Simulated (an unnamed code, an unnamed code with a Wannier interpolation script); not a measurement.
# Cd2SnO4 (Pbam): what limits a Wannier interpolation of GW

How do the Wannier model and the GW settings move the interpolated bands of Cd2SnO4 (Pbam)?

Calculated with the unnamed code; maximally localised Wannier functions, LDA, plane waves, PAW.

### Step 1. The structure

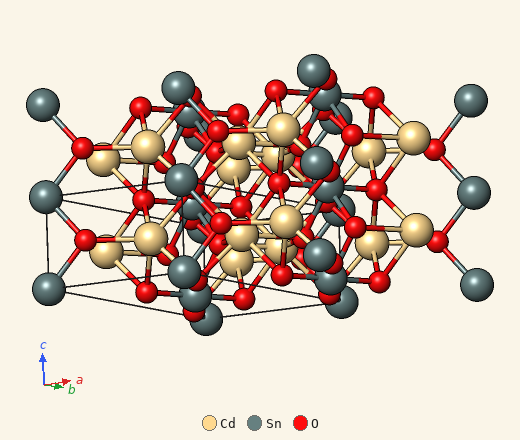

Start, viewed from a free direction; cadmium orange, tin teal, oxygen red. 2×1×2 cells are drawn. Some periodic images of atoms are drawn too.

Structure file:

```cif
data_structure
_symmetry_space_group_name_H-M 'Pbam'
_symmetry_Int_Tables_number 55
_cell_length_a 5.5460
_cell_length_b 9.8880
_cell_length_c 3.1930
_cell_angle_alpha 90.000
_cell_angle_beta 90.000
_cell_angle_gamma 90.000
_cell_volume 175.10
loop_
_atom_site_label
_atom_site_type_symbol
_atom_site_symmetry_multiplicity
_atom_site_Wyckoff_symbol
_atom_site_fract_x
_atom_site_fract_y
_atom_site_fract_z
_atom_site_occupancy
Cd1 Cd 4 h 0.05953 0.32367 0.50000 1
Sn1 Sn 2 a 0.00000 0.00000 0.00000 1
O1 O 4 g 0.36536 0.30665 0.00000 1
O2 O 4 h 0.23716 0.03829 0.50000 1
```

Geometry: measured cell, ions relaxed with LDA. The runs that relaxed it are not among those shown. The default PAW set here is soft_2. Its files were made with PBE.

### Step 2. Wannier model on 8×4×8

Localised functions give a small Hamiltonian that interpolates between mesh points at no cost.

Contents of input.yaml:

```yaml
crystal:
  lattice:
    - [5.546, 0.0, 0.0]
    - [0.0, 9.888, 0.0]
    - [0.0, 0.0, 3.193]
  atoms:
    - { symbol: Cd, position: [0.0595337399, 0.3236745959, 0.5] }
    - { symbol: Cd, position: [0.9404662601, 0.6763254041, 0.5] }
    - { symbol: Cd, position: [0.5595337399, 0.1763254041, 0.5] }
    - { symbol: Cd, position: [0.4404662601, 0.8236745959, 0.5] }
    - { symbol: Sn, position: [0.0, 0.0, 0.0] }
    - { symbol: Sn, position: [0.5, 0.5, 0.0] }
    - { symbol: O, position: [0.3653603451, 0.3066504116, 0.0] }
    - { symbol: O, position: [0.6346396549, 0.6933495884, 0.0] }
    - { symbol: O, position: [0.8653603451, 0.1933495884, 0.0] }
    - { symbol: O, position: [0.1346396549, 0.8066504116, 0.0] }
    - { symbol: O, position: [0.2371646379, 0.0382866214, 0.5] }
    - { symbol: O, position: [0.7628353621, 0.9617133786, 0.5] }
    - { symbol: O, position: [0.7371646379, 0.4617133786, 0.5] }
    - { symbol: O, position: [0.2628353621, 0.5382866214, 0.5] }
kpoints:
  mp_grid: { grid: [4, 2, 4] }
hamiltonian:
  xc: lda
scf:
  occupations: { method: fixed }
  n_extra_bands: 93
output:
  wannier:
    kmesh: [8, 4, 8]
    projections:
      - { species: Cd, l: s, shell: 5 }
      - { species: O, l: p, shell: 2 }
      - { species: Sn, l: s, shell: 5 }
      - { species: Sn, l: p, shell: 5 }
    minimise: true
    write_hr: true
    seedname: w
    conv_tol: 1.0e-07
    max_iter: 4000
    disentanglement:
      window: [6.22, 23.32]
      frozen_window: [6.22, 14.4]
      conv_tol: 1.0e-08
```

Run with:

```bash
dft run input.yaml --threads 3 --pin off --max-ram 92160MiB --backend cuda --events-out ev --progress --plain --runs-dir out --devices 1 --max-vram 13GiB  # rebuilt from the run's record
```

Numbers of over 12 decimals in the logs are rounded to 6 here.

The log of the run:

```text
scf.n_extra_bands = 93 over 78 filled bands (N_el = 156.0): the run solves 171 bands
GPUs: using 1 of 1 available (devices: 1).
Engine: dft, x86_64-unknown-linux-gnu
Pseudopotentials: kind: paw
Pseudopotential: Cd, paw, valence charge 20, recommended cutoff 420 eV (normal), Cd.paw
Pseudopotential: Sn, paw, valence charge 14, recommended cutoff 420 eV (normal), Sn.paw
Pseudopotential: O, paw, valence charge 6, recommended cutoff 420 eV (normal), O.paw
Functional definition: SPW92
  exchange = slater_x
  correlation = pw_c
device memory: the entry about to start is reckoned to put 5.0 GiB on a device that reports 62.8 GiB free (of which the cap on the GPU budget leaves the run 13.0 GiB)
GPU FFT provider: cuFFT
GPU libraries: cuBLAS 13.8.2, cuFFT 12.4.0, cuSOLVER 12.3.4
Crystal: 14 atoms, lattice volume = 175.100 Å³
Basis set: ecut = 420 eV, 3441 PW (Γ)
Bands: 171, of which v1, the nominal top of the filled ones, is band 78 counted from 1 (77 counted from 0)
Symmetry: 8 space group operations
Space group: Pbam (ITA 55), of the structure as read, at distance tolerance 5.6e-5 Å
k-points: 18 of 32
Non-local potential: Cd, projectors of the file, l = 0: 3, l = 1: 2, l = 2: 2, l = 3: 1
Non-local potential: Sn, projectors of the file, l = 0: 2, l = 1: 2, l = 2: 2, l = 3: 2
Non-local potential: O, projectors of the file, l = 0: 2, l = 1: 2, l = 2: 1
PAW form: soft (Blöchl's): semilocal exchange-correlation on the pseudo side does not see the compensation charge
PAW frozen core: Cd, regenerated for the run's functional, and the local potential with it (the file was generated under x = pbe(κ = 0.804, μ = 0.219515), c = pbe(β = 0.066725))
PAW frozen core: Sn, regenerated for the run's functional, and the local potential with it (the file was generated under x = pbe(κ = 0.804, μ = 0.219515), c = pbe(β = 0.066725))
PAW frozen core: O, regenerated for the run's functional, and the local potential with it (the file was generated under x = pbe(κ = 0.804, μ = 0.219515), c = pbe(β = 0.066725))
PAW one-centre angular grid: Cd, 590 points (default); XC on 64 Gauss nodes
PAW one-centre angular grid: Sn, 590 points (default); XC on 64 Gauss nodes
PAW one-centre angular grid: O, 110 points (default); XC on 64 Gauss nodes
Initial density: superposition of atomic densities (neutral atoms: chi_scale 0, normalization atom), corrected by the library's trained network
Initial wavefunctions: pseudopotential atomic-orbital guess
GPU buffer pool allocated for 69120 grid points (all kernels)
GPU transforms: local potential and band sums: pruned to the plane-wave sphere, on 40×72×24
Functional: x = slater, c = lda
[...]
SCF iter   4: F=—  HF=-48671.707646 eV  |F-HF|=—  |Δ(HF+E_count)|=   4.22e-4  Δρ=7.82e-4  dr2=5.82e-4  ethr=2.67e-6  ⟨swp⟩=2.2  Hψ=2184  notcnv=0  defer=1630
SCF iter   5: F=—  HF=-48671.708150 eV  |F-HF|=—  |Δ(HF+E_count)|=   5.03e-4  Δρ=1.08e-4  dr2=1.24e-5  ethr=3.73e-7  ⟨swp⟩=2.3  Hψ=2302  notcnv=0  defer=1554
SCF iter   6: F=—  HF=-48671.706884 eV  |F-HF|=—  |Δ(HF+E_count)|=   1.27e-3  Δρ=2.60e-5  dr2=7.47e-7  ethr=7.96e-9  ⟨swp⟩=2.3  Hψ=2587  notcnv=0  defer=1542
SCF iter   7: F=—  HF=-48671.706884 eV  |F-HF|=—  |Δ(HF+E_count)|=   3.57e-7  Δρ=1.86e-5  dr2=5.70e-7  ethr=6.41e-11  ⟨swp⟩=14.7  Hψ=23232  notcnv=0
SCF iter   8: F=-48671.706884 eV  HF=-48671.706884 eV  |F-HF|=6.90e-9  |Δ(HF+E_count)|=   1.05e-7  Δρ=3.10e-6  dr2=1.77e-8  ethr=6.41e-11  ⟨swp⟩=1.6  Hψ=5259  notcnv=0
SCF 1 converged in 8 iterations: F = -48671.706884 eV  dr2 = 1.77e-8
[...]
device memory: the entry about to start is reckoned to put 6.0 GiB (of the 6.1 GiB reckoned in all, the device holds 0.2 GiB already) on a device that reports 60.9 GiB free (of which the cap on the GPU budget leaves the run 12.8 GiB)
NSCF: frozen V_eff on 18 k-points
[...]
device memory: the entry about to start is reckoned to put 5.1 GiB on a device that reports 61.0 GiB free (of which the cap on the GPU budget leaves the run 13.0 GiB)
NSCF: frozen V_eff on 79 k-points
the Wannier pass solved 79 of the 256 points of its mesh, and has the states at the others by symmetry: states obtained by the crystal's operations at points that were solved too leave a residual of 1.11e-12 eV (read by the count's bands and the next), within 1.11e-5 eV
SCF converged after 8 iterations
Free energy (F): -48671.706884 eV
Harris-Foulkes:  -48671.706884 eV  (|F-HF|=6.90e-9)
Internal energy: -48671.706884 eV  (E = F + TS)
E sigma→0 (E₀):  -48671.706884 eV
Fermi energy:    10.900720 eV
--- Per-component energies (eV) ---
  E_band       = -1588.017535
  E_kinetic    = 3794.876269
  E_local      = -15612.565095  (includes V_loc(G=0)·N_el)
  E_nonlocal   = 522.393147
  E_hartree    = 7371.202423
  E_xc         = -2033.125721
  E_vxc        = -1821.469382  (∫ρ·V_xc dr)
  E_paw        = -24983.975433  (= ΣΔE_a)
  E_vpaw       = -3213.682532  (= ΣTr[D̂ρ^β])
  E_aug_tail   = 0.019694  (compensation charges beyond the density's cutoff)
  E_ewald      = -17735.223612
  E_core_change = 4.691444  (= ΣΔE_core)
  E_smearing   = -0.000000  (= −TS)
  E_closure    = 0.000000  (closes the sum)
  Σ components = -48671.706884   (vs F -48671.706884, Δ=0.00e0)
--- Band table (eV; the first three rows and the last of 18) ---
  k-point 0: bands = [... 74 lower, 10.1737, 10.7124, 10.8543, 10.8819, 11.4046, 14.6367, 14.7447, 16.1745, ... 89 higher]
  k-point 1: bands = [... 74 lower, 10.3531, 10.5899, 10.6433, 10.7968, 13.8896, 15.5555, 15.6015, 16.6765, ... 89 higher]
  k-point 2: bands = [... 74 lower, 10.4498, 10.6131, 10.8969, 10.9006, 16.0336, 16.1977, 16.3999, 16.4952, ... 89 higher]
  k-point 17: bands = [... 74 lower, 10.4140, 10.4140, 10.5598, 10.5598, 16.4266, 16.4266, 16.7757, 16.7757, ... 89 higher]
Wannier search: line search 1 of at most 4000: gauge-dependent spread (as the search counts it) 194.1605555 Å², largest recent change 5.5e0 Å² and fall left 1.5e2 Å² against conv_tol 1.0e-7 Å², 0 stops escaped
```

Wall time 38 s (1 × NVIDIA H100 80GB HBM3 (shared by 6 runs) with 3 threads of AMD EPYC 7R13 (Zen 3), shared host); peak memory 2 GiB; 63 s of CPU time.

In the SCF lines HF is the Harris–Foulkes energy and dr2 the Hartree energy of the density residual, in eV; the loop may stop once dr2 is under the threshold and the program's other checks hold. Hψ counts applications of the Hamiltonian.

This step gave:

```yaml
gauge_invariant_spread: 76.42 Å²
diagonal_spread: 0.08668 Å²
off_diagonal_spread: 6.236 Å²
total_spread: 82.74 Å²
least_projectability: 2.03e-7
localisation_steps: 82
disentanglement_steps: 1362
r_m_s_interpolation_error: 5.31e-4 eV
r_m_s_error_near_the_gap: 3.18e-4 eV
```

Near the gap the model misses directly solved bands by 0.3 meV r.m.s. and by 13 meV at most in the window tested. This tests the starting bands, not the corrections carried with them.

### Step 3. Wannier model on 4×2×4

input.yaml, as its differences from that of step 2:

```diff
@@ -29,3 +29,3 @@
   wannier:
-    kmesh: [8, 4, 8]
+    kmesh: [4, 2, 4]
     projections:
```

The log of the run:

```text
[...]
GPUs: using 1 of 1 available (devices: 1).
[...]
GPU FFT provider: cuFFT
GPU libraries: cuBLAS 13.8.2, cuFFT 12.4.0, cuSOLVER 12.3.4
Crystal: 14 atoms, lattice volume = 175.100 Å³
Basis set: ecut = 420 eV, 3441 PW (Γ)
Bands: 171, of which v1, the nominal top of the filled ones, is band 78 counted from 1 (77 counted from 0)
Symmetry: 8 space group operations
[...]
k-points: 18 of 32
[...]
GPU buffer pool allocated for 69120 grid points (all kernels)
[...]
SCF iter   1: F=—  HF=-48671.877108 eV  |F-HF|=—  |Δ(HF+E_count)|=         —  Δρ=1.98e-2  dr2=5.85e-1  ethr=1.77e-3  ⟨swp⟩=4.6  Hψ=9939  notcnv=0  defer=1603
[...]
SCF iter   8: F=-48671.706884 eV  HF=-48671.706884 eV  |F-HF|=6.90e-9  |Δ(HF+E_count)|=   1.05e-7  Δρ=3.10e-6  dr2=1.77e-8  ethr=6.41e-11  ⟨swp⟩=1.6  Hψ=5259  notcnv=0
SCF 1 converged in 8 iterations: F = -48671.706884 eV  dr2 = 1.77e-8
[...]
NSCF: frozen V_eff on 18 k-points
[...]
SCF converged after 8 iterations
Free energy (F): -48671.706884 eV
[...]
Internal energy: -48671.706884 eV  (E = F + TS)
E sigma→0 (E₀):  -48671.706884 eV
Fermi energy:    10.900720 eV
[...]
--- Band table (eV; the first three rows and the last of 18) ---
  k-point 0: bands = [... 74 lower, 10.1737, 10.7124, 10.8543, 10.8819, 11.4046, 14.6367, 14.7447, 16.1745, ... 89 higher]
  k-point 1: bands = [... 74 lower, 10.3531, 10.5899, 10.6433, 10.7968, 13.8896, 15.5555, 15.6015, 16.6765, ... 89 higher]
  k-point 2: bands = [... 74 lower, 10.4498, 10.6131, 10.8969, 10.9006, 16.0336, 16.1977, 16.3999, 16.4952, ... 89 higher]
  k-point 17: bands = [... 74 lower, 10.4140, 10.4140, 10.5598, 10.5598, 16.4266, 16.4266, 16.7757, 16.7757, ... 89 higher]
[...]
WARN: <dir> 98 periodic images of 82 elements of H(R) lie 4.88e-4 to 1.95e-3 Å beyond their element's nearest image, near the 9.77e-4 Å window within which an element is shared among its images; whether they share it moves the interpolated H(k) by 5.1e-3 eV (Frobenius norm, root mean square over the Brillouin zone); at the model's own mesh points H(k) does not change
```

Wall time 10 s (1 × NVIDIA H100 80GB HBM3 (shared by 6 runs) with 3 threads); peak memory 1.1 GiB; 13 s of CPU time.

Numbers from this step:

- gauge-invariant spread: 68.51 Å²
- diagonal spread: 0.09338 Å²
- off-diagonal spread: 6.130 Å²
- total spread: 74.74 Å²
- least projectability: 5.79e-6
- localisation steps: 40
- disentanglement steps: 464
- r.m.s. interpolation error: 0.009253 eV
- r.m.s. error near the gap: 0.006550 eV

Near the gap the model misses directly solved bands by 6.6 meV r.m.s. and by 145 meV at most in the window tested. This tests the starting bands, not the corrections carried with them.

Frozen up to 3.50 eV; above it the model need not follow the bands. Electronic bands along the path, in eV, zero at the valence-band top; v1 is the highest filled band, c1 the lowest empty one:

```tsv
point	v4	v3	v2	v1	c1	c2	c3	c4
Γ	-0.73	-0.19	-0.05	-0.02	0.50	3.74	3.85	5.36
X	-0.59	-0.59	-0.47	-0.47	3.27	3.27	4.59	4.59
S	-0.61	-0.61	-0.46	-0.46	3.62	3.62	4.06	4.06
Y	-0.42	-0.42	-0.03	-0.03	1.96	1.96	5.02	5.02
Γ	-0.73	-0.19	-0.05	-0.02	0.50	3.74	3.85	5.36
Z	-0.45	-0.29	-0.01	0.00	5.17	5.60	6.03	6.21
U	-0.48	-0.48	-0.32	-0.32	5.53	5.53	6.56	6.56
R	-0.49	-0.49	-0.34	-0.34	5.57	5.57	6.61	6.61
T	-0.31	-0.31	0.00	0.00	5.38	5.38	6.10	6.10
Z	-0.45	-0.29	-0.01	0.00	5.17	5.60	6.03	6.21
jump to X	-0.59	-0.59	-0.47	-0.47	3.27	3.27	4.59	4.59
U	-0.48	-0.48	-0.32	-0.32	5.53	5.53	6.56	6.56
jump to Y	-0.42	-0.42	-0.03	-0.03	1.96	1.96	5.02	5.02
T	-0.31	-0.31	0.00	0.00	5.38	5.38	6.10	6.10
jump to S	-0.61	-0.61	-0.46	-0.46	3.62	3.62	4.06	4.06
R	-0.49	-0.49	-0.34	-0.34	5.57	5.57	6.61	6.61
```

The same for Kohn-Sham, solved directly:

```tsv
point	v4	v3	v2	v1	c1	c2	c3	c4
Γ	-0.73	-0.19	-0.05	-0.02	0.50	3.73	3.84	5.27
X	-0.59	-0.59	-0.47	-0.47	3.27	3.27	4.58	4.58
S	-0.61	-0.61	-0.46	-0.46	3.62	3.62	4.05	4.05
Y	-0.42	-0.42	-0.03	-0.03	1.96	1.96	4.98	4.98
Γ	-0.73	-0.19	-0.05	-0.02	0.50	3.73	3.84	5.27
Z	-0.45	-0.29	-0.01	0.00	5.13	5.30	5.50	5.59
U	-0.48	-0.48	-0.32	-0.32	5.49	5.49	5.71	5.71
R	-0.49	-0.49	-0.34	-0.34	5.52	5.52	5.87	5.87
T	-0.31	-0.31	0.00	0.00	5.36	5.36	5.51	5.51
Z	-0.45	-0.29	-0.01	0.00	5.13	5.30	5.50	5.59
X	-0.59	-0.59	-0.47	-0.47	3.27	3.27	4.58	4.58
U	-0.48	-0.48	-0.32	-0.32	5.49	5.49	5.71	5.71
Y	-0.42	-0.42	-0.03	-0.03	1.96	1.96	4.98	4.98
T	-0.31	-0.31	0.00	0.00	5.36	5.36	5.51	5.51
```

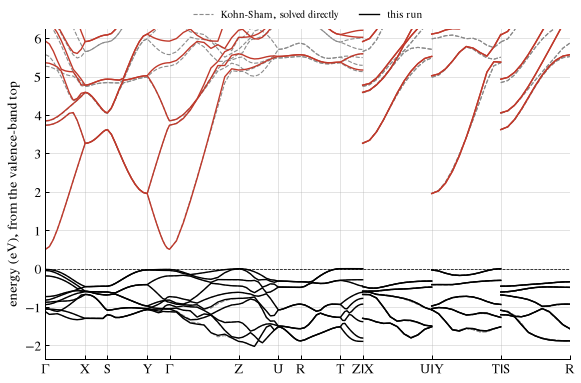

Electronic bands along the path; lines of filled and empty bands in two colours; dashed: Kohn-Sham, solved directly.

[end of part 1 of 2]

[Paths, hosts, dates, memory and timing lines, banners, echoed tables and standing remarks are left out of the program output.]

[Logs are printed without paths, hosts, clocks, repeated set-up lines and the standing remarks that a program may print on its own settings, such as how far it seeks lower states.]

[Runs of the session that timed out or met a known fault of the program may be left out.]

[Hosts, paths, dates, database ids (printed as entryN), source tags and the programs' standing remarks are cut or masked in the printed files.]
